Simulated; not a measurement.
# CH3Cl (chloromethane): r2SCAN0/def2-TZVPP

Aim: the vertical ionisation energy of CH3Cl (chloromethane) at r2SCAN0/def2-TZVPP, from 2 runs. 

The calculation is run with an electronic-structure code.

44 further runs of the same task are left out: 44 set aside as unsound or not needed.

**The experiment to reproduce.**

From NIST CCCBDB, for the gas: vertical ionisation energy 11.29 eV.

The runs below are set against these values where they give the same quantity.

**1. The structure to begin with**

CH3Cl has 5 atoms, charge 0, and is taken as a singlet. SMILES: `CCl`. The shape is that of a PBE0-D4/def2-TZVP optimisation.

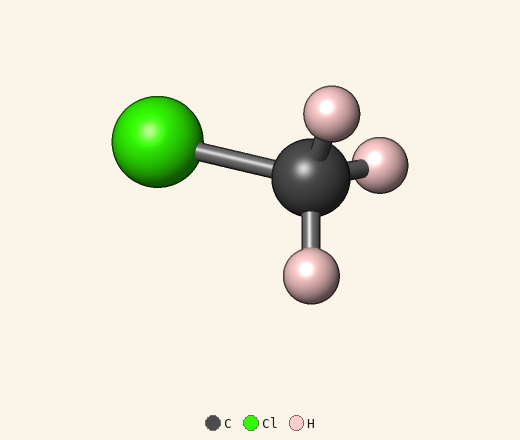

The structure, seen from a chosen angle (carbon dark grey, chlorine green, hydrogen pink).

**2. A single-point energy at r2SCAN0/def2-TZVPP**

Contents of molecule.yaml:

```yaml
crystal:
  periodic: [false, false, false]
  atoms:
    - {symbol: C, position_ang: [-0.120900, 0.010000, 0.051300]}
    - {symbol: Cl, position_ang: [1.469400, -0.290800, -0.672500]}
    - {symbol: H, position_ang: [-0.284800, -0.715400, 0.844700]}
    - {symbol: H, position_ang: [-0.880000, -0.097100, -0.720100]}
    - {symbol: H, position_ang: [-0.133800, 1.019700, 0.455100]}
basis:
  gaussian:
    orbitals: def2-TZVPP
hamiltonian:
  xc: {name: r2SCAN0}
output:
  orbitals: {seedname: orbitals}
accuracy: high
```

Command:

```
dft run molecule.yaml --threads 1 --pin off --max-ram 3480MiB --events-out events.jsonl --progress --plain --runs-dir runs
```

Log:

```text
Warning: RAYON_NUM_THREADS=1 ignored (pool sized by the plan → 1); use --threads N
Functional definition: r2SCAN0
  name "r2SCAN0"
  parameter a = 0.25
  parameter k0 = 0.174
  parameter k1 = 0.065
  parameter a1 = 4.9479
  exchange = (1 - a)*r2scan_x(k0 = k0, k1 = k1, a1 = a1) + a*exact_x
  correlation = r2scan_c
1908 factors; integrals over basis functions are off by at most 4.0e-9 eV
mean field evaluation 1: about -13605.2722 eV, gradient 3.3e1 eV
mean field evaluation 2: about -13604.7494 eV, gradient 3.5e1 eV
mean field evaluation 4: about -13607.7032 eV, gradient 5.7e-1 eV
mean field evaluation 8: about -13607.7036 eV, gradient 2.9e-2 eV
mean field evaluation 16: about -13607.7036 eV, gradient 1.5e-6 eV
mean field -13607.70364869 eV, -500.0738854567 hartree, gradient 6.2e-8 eV, S^2 0.000000; 0 other end points of the search recorded, 0 dependent functions left out
reference -13607.70364918 eV, -500.0738854747 hartree; 13, 13 occupied and 102, 102 virtual orbitals, 1908 factors
Total energy: -13607.70364918 eV, -500.0738854747 hartree
```

It took 8.4 s on 1 thread of Arm Neoverse V2, shared host; peak memory 0.32 GiB.

**3. The doublet cation**

Contents of in.yaml:

```yaml
crystal:
  periodic: [false, false, false]
  atoms:
    - {symbol: C, position_ang: [-0.120900, 0.010000, 0.051300]}
    - {symbol: Cl, position_ang: [1.469400, -0.290800, -0.672500]}
    - {symbol: H, position_ang: [-0.284800, -0.715400, 0.844700]}
    - {symbol: H, position_ang: [-0.880000, -0.097100, -0.720100]}
    - {symbol: H, position_ang: [-0.133800, 1.019700, 0.455100]}
basis:
  gaussian: {orbitals: def2-TZVPP}
hamiltonian: {xc: {name: r2SCAN0}}
total_charge: 1
accuracy: high
magnetization: {spin_polarized: true, initial_magnetization: 1}
output: {orbitals: {seedname: orbitals}}
```

Command:

```
dft run in.yaml --threads 1 --pin off --max-ram 3480MiB --events-out events.jsonl --progress --plain --runs-dir runs
```

Log, cut to the lines that bear on the results:

```text
Warning: RAYON_NUM_THREADS=1 ignored (pool sized by the plan → 1); use --threads N
[... 8 set-up lines as earlier in the session ...]
1908 factors; integrals over basis functions are off by at most 4.0e-9 eV
mean field evaluation 1: about -13590.0784 eV, gradient 3.8e1 eV
mean field evaluation 2: about -13583.5965 eV, gradient 4.7e1 eV
mean field evaluation 4: about -13596.4183 eV, gradient 1.7e0 eV
mean field evaluation 8: about -13596.4697 eV, gradient 2.4e-1 eV
mean field evaluation 16: about -13596.4705 eV, gradient 1.8e-4 eV
mean field evaluation 32: about -13596.4705 eV, gradient 4.4e-4 eV
mean field evaluation 64: about -13596.4703 eV, gradient 1.6e-5 eV
mean field -13596.47045463 eV, -499.6610731888 hartree, gradient 1.9e-8 eV, S^2 0.757013; 2 other end points of the search recorded, 0 dependent functions left out
reference -13596.47045604 eV, -499.6610732407 hartree; 13, 12 occupied and 102, 103 virtual orbitals, 1908 factors
Total energy: -13596.47045604 eV, -499.6610732407 hartree
```

It took 2.4 min on 1 thread of Arm Neoverse V2, shared host; peak memory 0.48 GiB.

**4. Results**

Level: r2SCAN0/def2-TZVPP.

| quantity | value |
| --- | --- |
| singlet CH3Cl: total energy | -500.07389 Eh |
| singlet CH3Cl: HOMO energy | -8.64 eV |
| singlet CH3Cl: LUMO energy | 1.13 eV |
| singlet CH3Cl: HOMO–LUMO gap | 9.77 eV |
| doublet cation: total energy | -499.66107 Eh |
| doublet cation: HOMO energy (highest over α and β) | -17.04 eV |
| doublet cation: LUMO energy (lowest over α and β) | -13.66 eV |
| doublet cation: ⟨S²⟩ | 0.757 |
| vertical ionisation energy (to the doublet cation) | 11.233 eV |

**Reading.** Removing an electron at fixed nuclei costs 11.23 eV (259 kcal/mol). The negative HOMO energy of the first species, 8.64 eV, lies 2.60 eV below that difference. The measured vertical value is 11.29 eV (NIST CCCBDB): this level is 0.06 eV (0.5 %) too low.
